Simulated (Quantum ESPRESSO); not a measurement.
## Band-structure run, with input and output: MnCuO2 (part 1 of 2)

System: MnCuO2 (4 atoms in the cell).
Method: Kohn-Sham DFT of a periodic cell, r2SCAN, SG15 PBE 1.2, spin-polarised (Quantum ESPRESSO 7.5).

The structure derives from an entry of the Crystallography Open Database.

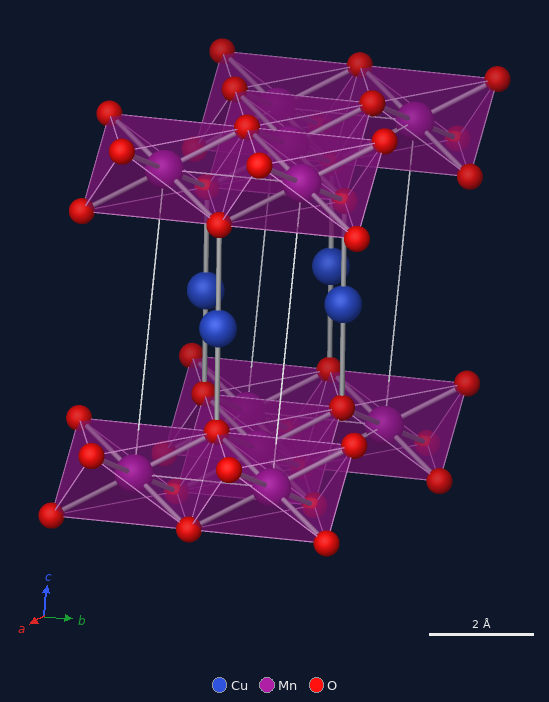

Fig. 1: The structure as given in the input (polyhedral view of the cell 2 times as large as that of the calculation, set on its symmetry axes, seen slightly off an axis; polyhedra are completed across the faces of the cell). An atom can appear more than once, as a periodic image.

**The input**
```
&CONTROL
  calculation = 'scf'
  prefix = 'pwscf'
  outdir = './tmp'
  pseudo_dir = './pseudo'
  tprnfor = .true.
  disk_io = 'low'
/
&SYSTEM
  ibrav = 0
  celldm(1) = 8
  nat = 4
  ntyp = 3
  ecutwfc = 88
  nbnd = 35
  input_dft = 'r2scan'
  occupations = 'smearing'
  smearing = 'fd'
  degauss = 0.00367493
  nspin = 2
  starting_magnetization(1) = 0.0316
  starting_magnetization(2) = 0.2667
  starting_magnetization(3) = 0
  nosym = .true.
/
&ELECTRONS
  conv_thr = 1d-08
  electron_maxstep = 120
  mixing_beta = 0.3
/
ATOMIC_SPECIES
Cu    63.5460 Cu_ONCV_PBE-1.2.upf
Mn    54.9380 Mn_ONCV_PBE-1.2.upf
O     15.9990 O_ONCV_PBE-1.2.upf
CELL_PARAMETERS alat
  0.6531365918238  -0.3406231339638   0.0000000000000
  0.6531365918238   0.3406231339638   0.0000000000000
 -0.3511831774565   0.0000000000000   1.3482129827928
ATOMIC_POSITIONS crystal
Cu     0.5000000000    0.5000000000    0.5000000000
Mn     0.0000000000    0.0000000000    0.0000000000
O      0.5840000000    0.5840000000    0.8570000000
O      0.4160000000    0.4160000000    0.1430000000
K_POINTS automatic
4 4 2 0 0 0
```

**File bands.in**
```
&CONTROL
  calculation = 'bands'
  prefix = 'pwscf'
  outdir = './tmp'
  pseudo_dir = './pseudo'
  disk_io = 'low'
  verbosity = 'high'
/
&SYSTEM
  ibrav = 0
  celldm(1) = 8
  nat = 4
  ntyp = 3
  ecutwfc = 88
  nbnd = 35
  input_dft = 'r2scan'
  occupations = 'smearing'
  smearing = 'fd'
  degauss = 0.00367493
  nspin = 2
  starting_magnetization(1) = 0.0316
  starting_magnetization(2) = 0.2667
  starting_magnetization(3) = 0
  nosym = .true.
/
&ELECTRONS
  conv_thr = 1d-08
  electron_maxstep = 120
  mixing_beta = 0.3
  diago_full_acc = .true.
  startingwfc = 'random'
/
ATOMIC_SPECIES
Cu    63.5460 Cu_ONCV_PBE-1.2.upf
Mn    54.9380 Mn_ONCV_PBE-1.2.upf
O     15.9990 O_ONCV_PBE-1.2.upf
CELL_PARAMETERS alat
  0.6531365918238  -0.3406231339638   0.0000000000000
  0.6531365918238   0.3406231339638   0.0000000000000
 -0.3511831774565   0.0000000000000   1.3482129827928
ATOMIC_POSITIONS crystal
Cu     0.5000000000    0.5000000000    0.5000000000
Mn     0.0000000000    0.0000000000    0.0000000000
O      0.5840000000    0.5840000000    0.8570000000
O      0.4160000000    0.4160000000    0.1430000000
K_POINTS crystal
60
 0.0000000000  0.0000000000  0.0000000000 1
-0.0833333333 -0.0833333333  0.0000000000 1
-0.1666666667 -0.1666666667  0.0000000000 1
-0.2500000000 -0.2500000000  0.0000000000 1
-0.3333333333 -0.3333333333  0.0000000000 1
-0.4166666667 -0.4166666667  0.0000000000 1
-0.5000000000 -0.5000000000  0.0000000000 1
-0.5291693427 -0.5291693427  0.2468403879 1
-0.5000000000 -0.5000000000  0.5000000000 1
-0.5389103051 -0.4610896949  0.5000000000 1
-0.5778206102 -0.4221793898  0.5000000000 1
-0.6167309154 -0.3832690846  0.5000000000 1
-0.6556412205 -0.3443587795  0.5000000000 1
-0.6945515256 -0.3054484744  0.5000000000 1
-0.3054484744  0.3054484744  0.5000000000 1
-0.2672674151  0.2672674151  0.5000000000 1
-0.2290863558  0.2290863558  0.5000000000 1
-0.1909052965  0.1909052965  0.5000000000 1
-0.1527242372  0.1527242372  0.5000000000 1
-0.1145431779  0.1145431779  0.5000000000 1
-0.0763621186  0.0763621186  0.5000000000 1
-0.0381810593  0.0381810593  0.5000000000 1
 0.0000000000  0.0000000000  0.5000000000 1
-0.0784717762 -0.0784717762  0.5421932687 1
-0.1569435524 -0.1569435524  0.5843865374 1
-0.2354153286 -0.2354153286  0.6265798061 1
-0.3138871048 -0.3138871048  0.6687730748 1
-0.3923588811 -0.3923588811  0.7109663435 1
-0.4708306573 -0.4708306573  0.7531596121 1
-0.5000000000 -0.5000000000  0.0000000000 1
-0.5443477463 -0.4556522537  0.0000000000 1
-0.5886954925 -0.4113045075  0.0000000000 1
-0.6330432388 -0.3669567612  0.0000000000 1
-0.6773909851 -0.3226090149  0.0000000000 1
-0.3226090149  0.3226090149  0.0000000000 1
-0.2822828881  0.2822828881  0.0000000000 1
-0.2419567612  0.2419567612  0.0000000000 1
-0.2016306343  0.2016306343  0.0000000000 1
-0.1613045075  0.1613045075  0.0000000000 1
-0.1209783806  0.1209783806  0.0000000000 1
-0.0806522537  0.0806522537  0.0000000000 1
-0.0403261269  0.0403261269  0.0000000000 1
 0.0000000000  0.0000000000  0.0000000000 1
-0.0625000000  0.0000000000  0.0000000000 1
-0.1250000000  0.0000000000  0.0000000000 1
-0.1875000000  0.0000000000  0.0000000000 1
-0.2500000000  0.0000000000  0.0000000000 1
-0.3125000000  0.0000000000  0.0000000000 1
-0.3750000000  0.0000000000  0.0000000000 1
-0.4375000000  0.0000000000  0.0000000000 1
-0.5000000000  0.0000000000  0.0000000000 1
-0.5000000000  0.0000000000  0.5000000000 1
-0.4375000000  0.0000000000  0.4375000000 1
-0.3750000000  0.0000000000  0.3750000000 1
-0.3125000000  0.0000000000  0.3125000000 1
-0.2500000000  0.0000000000  0.2500000000 1
-0.1875000000  0.0000000000  0.1875000000 1
-0.1250000000  0.0000000000  0.1250000000 1
-0.0625000000  0.0000000000  0.0625000000 1
 0.0000000000  0.0000000000  0.0000000000 1
```

Hardware: 2 threads of Arm Neoverse V2, 24 GiB of memory available, shared host.

Launched with:
```bash
OMP_NUM_THREADS=1 mpirun -n 2 pw.x -nk 2 -in pw.in > pw.out
OMP_NUM_THREADS=1 mpirun -n 2 pw.x -nk 2 -in bands.in > bands.out
```

**What the program printed**
```
This program is part of the open-source Quantum ESPRESSO suite
     for quantum simulation of materials; please cite
         "P. Giannozzi et al., J. Phys.:Condens. Matter 21 395502 (2009);
         "P. Giannozzi et al., J. Phys.:Condens. Matter 29 465901 (2017);
         "P. Giannozzi et al., J. Chem. Phys. 152 154105 (2020);
          URL
     in publications or presentations arising from this work. More details at

     IMPORTANT: XC functional enforced from input :
     Exchange-correlation= R2SCAN
                           (   0   0   0   0   0 497 498)
     Any further DFT definition will be discarded
     Please, verify this is what you really want

     K-points division:     npool     =       2
     Subspace diagonalization in iterative solution of the eigenvalue problem:
     a serial algorithm will be used

     G-vector sticks info
     --------------------
     sticks:   dense  smooth     PW     G-vecs:    dense   smooth      PW
     Sum         795     795    237                34245    34245    5697

     Using Slab Decomposition

     bravais-lattice index     =            0
     lattice parameter (alat)  =       8.0000  a.u.
     unit-cell volume          =     307.1402 (a.u.)^3
     number of atoms/cell      =            4
     number of atomic types    =            3
     number of electrons       =        46.00
     number of Kohn-Sham states=           35
     kinetic-energy cutoff     =      88.0000  Ry
     charge density cutoff     =     352.0000  Ry
     scf convergence threshold =      1.0E-08
     mixing beta               =       0.3000
     number of iterations used =            8  plain     mixing
     Exchange-correlation= R2SCAN
                           (   0   0   0   0   0 497 498)

     celldm(1)=   8.000000  celldm(2)=   0.000000  celldm(3)=   0.000000
     celldm(4)=   0.000000  celldm(5)=   0.000000  celldm(6)=   0.000000

     crystal axes: (cart. coord. in units of alat)
               a(1) = (   0.653137  -0.340623   0.000000 )
               a(2) = (   0.653137   0.340623   0.000000 )
               a(3) = (  -0.351183   0.000000   1.348213 )

     reciprocal axes: (cart. coord. in units 2 pi/alat)
               b(1) = (  0.765537 -1.467898  0.199407 )
               b(2) = (  0.765537  1.467898  0.199407 )
               b(3) = ( -0.000000  0.000000  0.741723 )

     PseudoPot. # 1 for Cu read from file:
     Cu_ONCV_PBE-1.2.upf
     Pseudo is Norm-conserving, Zval = 19.0
     Generated using ONCVPSP code by D. R. Hamann
     Using radial grid of  602 points,  6 beta functions with:
                l(1) =   0
                l(2) =   0
                l(3) =   1
                l(4) =   1
                l(5) =   2
                l(6) =   2

     PseudoPot. # 2 for Mn read from file:
     Mn_ONCV_PBE-1.2.upf
     Pseudo is Norm-conserving, Zval = 15.0
     Generated using ONCVPSP code by D. R. Hamann
     Using radial grid of  602 points,  6 beta functions with:
                l(1) =   0
                l(2) =   0
                l(3) =   1
                l(4) =   1
                l(5) =   2
                l(6) =   2

     PseudoPot. # 3 for O  read from file:
     O_ONCV_PBE-1.2.upf
     Pseudo is Norm-conserving, Zval =  6.0
     Generated using ONCVPSP code by D. R. Hamann
     Using radial grid of  602 points,  4 beta functions with:
                l(1) =   0
                l(2) =   0
                l(3) =   1
                l(4) =   1

     atomic species   valence    mass     pseudopotential
     Cu               19.00    63.54600     Cu( 1.00)
     Mn               15.00    54.93800     Mn( 1.00)
     O                 6.00    15.99900     O ( 1.00)

     Starting magnetic structure
     atomic species   magnetization
     Cu              0.032
     Mn              0.267
     O               0.000

     No symmetry found

   Cartesian axes

     site n.     atom                  positions (alat units)
         1        Cu     tau(   1) = (   0.4775450   0.0000000   0.6741065  )
         2        Mn     tau(   2) = (   0.0000000   0.0000000   0.0000000  )
         3        O      tau(   3) = (   0.4618996   0.0000000   1.1554185  )
         4        O      tau(   4) = (   0.4931905   0.0000000   0.1927945  )

     number of k points=    20  Fermi-Dirac smearing, width (Ry)=  0.0037
                       cart. coord. in units 2pi/alat
        k(    1) = (   0.0000000   0.0000000   0.0000000), wk =   0.0312500
        k(    2) = (   0.0000000   0.0000000  -0.3708613), wk =   0.0312500
        k(    3) = (   0.1913842   0.3669745   0.0498518), wk =   0.0625000
        k(    4) = (   0.1913842   0.3669745  -0.3210094), wk =   0.0625000
        k(    5) = (  -0.3827683  -0.7339490  -0.0997037), wk =   0.0312500
        k(    6) = (  -0.3827683  -0.7339490  -0.4705650), wk =   0.0312500
        k(    7) = (   0.1913842  -0.3669745   0.0498518), wk =   0.0625000
        k(    8) = (   0.1913842  -0.3669745  -0.3210094), wk =   0.0625000
        k(    9) = (   0.3827683   0.0000000   0.0997037), wk =   0.0625000
        k(   10) = (   0.3827683   0.0000000  -0.2711576), wk =   0.0625000
        k(   11) = (  -0.1913842  -1.1009235  -0.0498518), wk =   0.0625000
        k(   12) = (  -0.1913842  -1.1009235  -0.4207131), wk =   0.0625000
        k(   13) = (   0.0000000  -0.7339490   0.0000000), wk =   0.0625000
        k(   14) = (   0.0000000  -0.7339490  -0.3708613), wk =   0.0625000
        k(   15) = (  -0.3827683   0.7339490  -0.0997037), wk =   0.0312500
        k(   16) = (  -0.3827683   0.7339490  -0.4705650), wk =   0.0312500
        k(   17) = (  -0.1913842   1.1009235  -0.0498518), wk =   0.0625000
        k(   18) = (  -0.1913842   1.1009235  -0.4207131), wk =   0.0625000
        k(   19) = (  -0.7655367   0.0000000  -0.1994074), wk =   0.0312500
        k(   20) = (  -0.7655367   0.0000000  -0.5702686), wk =   0.0312500

     Dense  grid:    34245 G-vectors     FFT dimensions: (  36,  36,  72)

     WARNING: libxc functional with ID  497 depends
      on external parameters: check the user_guide of
      QE if you need to modify them or to check their
      default values.

     WARNING: libxc functional with ID  498 depends
      on external parameters: check the user_guide of
      QE if you need to modify them or to check their
      default values.
     Generating pointlists ...
     new r_m :   0.1986 (alat units)  1.5892 (a.u.) for type    1
     new r_m :   0.1744 (alat units)  1.3953 (a.u.) for type    2
     new r_m :   0.1744 (alat units)  1.3953 (a.u.) for type    3

     Initial potential from superposition of free atoms

     starting charge      45.9167, renormalised to      46.0000
     Starting wfcs are random

     Self-consistent Calculation

     iteration #  1     ecut=    88.00 Ry     beta= 0.30
     Davidson diagonalization with overlap
     ethr =  1.00E-02,  avg # of iterations = 10.3

     total energy              =    -628.04390082 Ry
     estimated scf accuracy    <      67.57949041 Ry

     total magnetization       =     3.94 Bohr mag/cell
     absolute magnetization    =     4.03 Bohr mag/cell

     iteration #  2     ecut=    88.00 Ry     beta= 0.30
     Davidson diagonalization with overlap
     ethr =  1.00E-02,  avg # of iterations =  1.0

     total energy              =    -628.23717590 Ry
     estimated scf accuracy    <      31.79181474 Ry

     total magnetization       =     3.94 Bohr mag/cell
     absolute magnetization    =     4.05 Bohr mag/cell

     iteration #  3     ecut=    88.00 Ry     beta= 0.30
     Davidson diagonalization with overlap
     ethr =  1.00E-02,  avg # of iterations =  1.0

     total energy              =    -628.24248141 Ry
     estimated scf accuracy    <       1.32255049 Ry

     total magnetization       =     3.70 Bohr mag/cell
     absolute magnetization    =     3.84 Bohr mag/cell

     iteration #  4     ecut=    88.00 Ry     beta= 0.30
     Davidson diagonalization with overlap
     ethr =  2.88E-03,  avg # of iterations =  1.1

     total energy              =    -628.27581205 Ry
     estimated scf accuracy    <       0.21373635 Ry

     total magnetization       =     4.00 Bohr mag/cell
     absolute magnetization    =     4.08 Bohr mag/cell

     iteration #  5     ecut=    88.00 Ry     beta= 0.30
     Davidson diagonalization with overlap
     ethr =  4.65E-04,  avg # of iterations =  1.3

     total energy              =    -628.28206002 Ry
     estimated scf accuracy    <       0.01025286 Ry

     total magnetization       =     3.94 Bohr mag/cell
     absolute magnetization    =     4.04 Bohr mag/cell

     iteration #  6     ecut=    88.00 Ry     beta= 0.30
     Davidson diagonalization with overlap
     ethr =  2.23E-05,  avg # of iterations =  2.5

     total energy              =    -628.28253216 Ry
     estimated scf accuracy    <       0.00516272 Ry

     total magnetization       =     3.94 Bohr mag/cell
     absolute magnetization    =     4.03 Bohr mag/cell

     iteration #  7     ecut=    88.00 Ry     beta= 0.30
     Davidson diagonalization with overlap
     ethr =  1.12E-05,  avg # of iterations =  2.0

     total energy              =    -628.28265180 Ry
     estimated scf accuracy    <       0.00053715 Ry

     total magnetization       =     3.94 Bohr mag/cell
     absolute magnetization    =     4.03 Bohr mag/cell

     iteration #  8     ecut=    88.00 Ry     beta= 0.30
     Davidson diagonalization with overlap
     ethr =  1.17E-06,  avg # of iterations =  4.2

     total energy              =    -628.28266254 Ry
     estimated scf accuracy    <       0.00027884 Ry

     total magnetization       =     3.94 Bohr mag/cell
     absolute magnetization    =     4.04 Bohr mag/cell

     iteration #  9     ecut=    88.00 Ry     beta= 0.30
     Davidson diagonalization with overlap
     ethr =  6.06E-07,  avg # of iterations =  1.0

     total energy              =    -628.28266937 Ry
     estimated scf accuracy    <       0.00003691 Ry

     total magnetization       =     3.94 Bohr mag/cell
     absolute magnetization    =     4.04 Bohr mag/cell

     iteration # 10     ecut=    88.00 Ry     beta= 0.30
     Davidson diagonalization with overlap
     ethr =  8.02E-08,  avg # of iterations =  1.1

     total energy              =    -628.28267195 Ry
     estimated scf accuracy    <       0.00001748 Ry

     total magnetization       =     3.94 Bohr mag/cell
     absolute magnetization    =     4.04 Bohr mag/cell

     iteration # 11     ecut=    88.00 Ry     beta= 0.30
     Davidson diagonalization with overlap
     ethr =  3.80E-08,  avg # of iterations =  1.0

     total energy              =    -628.28267232 Ry
     estimated scf accuracy    <       0.00000267 Ry

     total magnetization       =     3.94 Bohr mag/cell
     absolute magnetization    =     4.04 Bohr mag/cell

     iteration # 12     ecut=    88.00 Ry     beta= 0.30
     Davidson diagonalization with overlap
     ethr =  5.81E-09,  avg # of iterations =  1.1

     total energy              =    -628.28267248 Ry
     estimated scf accuracy    <       0.00000022 Ry

     total magnetization       =     3.94 Bohr mag/cell
     absolute magnetization    =     4.04 Bohr mag/cell

     iteration # 13     ecut=    88.00 Ry     beta= 0.30
     Davidson diagonalization with overlap
     ethr =  4.76E-10,  avg # of iterations =  1.6

     total energy              =    -628.28267250 Ry
     estimated scf accuracy    <       0.00000007 Ry

     total magnetization       =     3.94 Bohr mag/cell
     absolute magnetization    =     4.04 Bohr mag/cell

     iteration # 14     ecut=    88.00 Ry     beta= 0.30
     Davidson diagonalization with overlap
     ethr =  1.57E-10,  avg # of iterations =  1.1

     total energy              =    -628.28267250 Ry
     estimated scf accuracy    <       0.00000001 Ry

     total magnetization       =     3.94 Bohr mag/cell
     absolute magnetization    =     4.04 Bohr mag/cell

     iteration # 15     ecut=    88.00 Ry     beta= 0.30
     Davidson diagonalization with overlap
     ethr =  2.93E-11,  avg # of iterations =  1.2

     Magnetic moment per site  (integrated on atomic sphere of radius R)
     atom   1 (R=0.199)  charge= 16.7468  magn=  0.0080
     atom   2 (R=0.174)  charge= 11.4222  magn=  3.0737
     atom   3 (R=0.174)  charge=  5.0807  magn=  0.0572
     atom   4 (R=0.174)  charge=  5.0807  magn=  0.0572

     End of self-consistent calculation

 ------ SPIN UP ------------

          k = 0.0000 0.0000 0.0000 (  4293 PWs)   bands (ev):

  -104.2509 -73.1407 -60.6392 -60.4779 -60.4405 -41.5206 -41.4601 -41.3972
   -10.7147  -8.1982   2.6761   3.6448   4.2141   7.3198   7.4824   8.0890
     8.1085   8.1272   8.9085   8.9135   9.2093   9.2669   9.3550   9.4545
    12.2258  12.5322  15.1134  17.9929  20.6405  23.3121  26.8089  27.4367
    29.3393  29.6253  30.5092

          k = 0.0000 0.0000-0.3709 (  4268 PWs)   bands (ev):

  -104.2509 -73.1407 -60.6392 -60.4779 -60.4405 -41.5206 -41.4601 -41.3972
   -10.6727  -8.2826   3.1786   3.6672   4.4037   5.8232   7.7472   7.8280
     8.1179   8.1593   8.2867   8.8942   9.2050   9.6644   9.8545  10.0816
    12.0984  13.3126  15.0130  16.6740  20.4453  24.7637  26.7660  26.9270
    29.8796  30.1311  30.5480

          k = 0.1914 0.3670 0.0499 (  4275 PWs)   bands (ev):

  -104.2505 -73.1338 -60.6386 -60.4844 -60.4416 -41.5334 -41.5108 -41.4041
   -10.0596  -8.5135   3.5343   4.0419   4.6794   5.4666   6.3824   8.0294
     8.5415   8.8768   8.9418   9.1400   9.2464   9.2919   9.4596   9.9959
    11.4327  12.8685  13.7296  19.4679  21.4963  22.7055  24.3944  25.0382
    25.9925  26.6015  29.0577
```

Run time: the r2SCAN band structure behind this (4 atoms in its input) needed 10 min on 2 MPI ranks of Arm Neoverse V2. The machine was shared with other jobs, which can slow a run.
